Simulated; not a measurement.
# Band structure of ZrSe₂

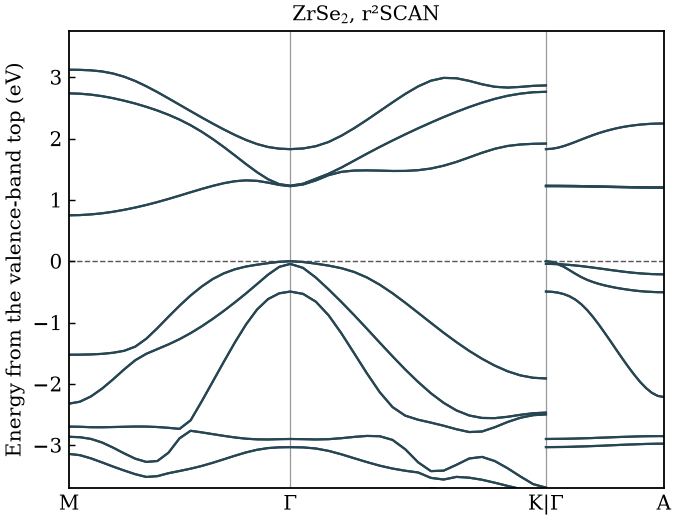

ZrSe₂, trigonal, space group P3̄m1 (No. 164), a = 3.798 Å and c = 6.192 Å. The bands below were taken from an r²SCAN calculation with spin–orbit coupling by the program (a plane-wave cutoff of 500 eV and 12 × 12 × 6 k-points). Zero is the top of the valence band.

Along this path the valence-band top lies at Γ and the conduction-band bottom at M. That makes an indirect gap of 0.75 eV. Vertical transitions start at 1.22 eV, at Γ.

| point | highest filled (eV) | lowest empty (eV) | difference (eV) |
| --- | --- | --- | --- |
| M | −1.52 | 0.75 | 2.27 |
| Γ | 0.00 | 1.22 | 1.22 |
| K | −1.91 | 1.92 | 3.83 |
| A | −0.21 | 1.20 | 1.41 |

Run time: 64 s on 4 threads of Arm Neoverse V2, shared host (SCF and bands, r2SCAN, spin-orbit, ZrSe2, 3 atoms, k-mesh 12×12×6, cutoff 500 eV).
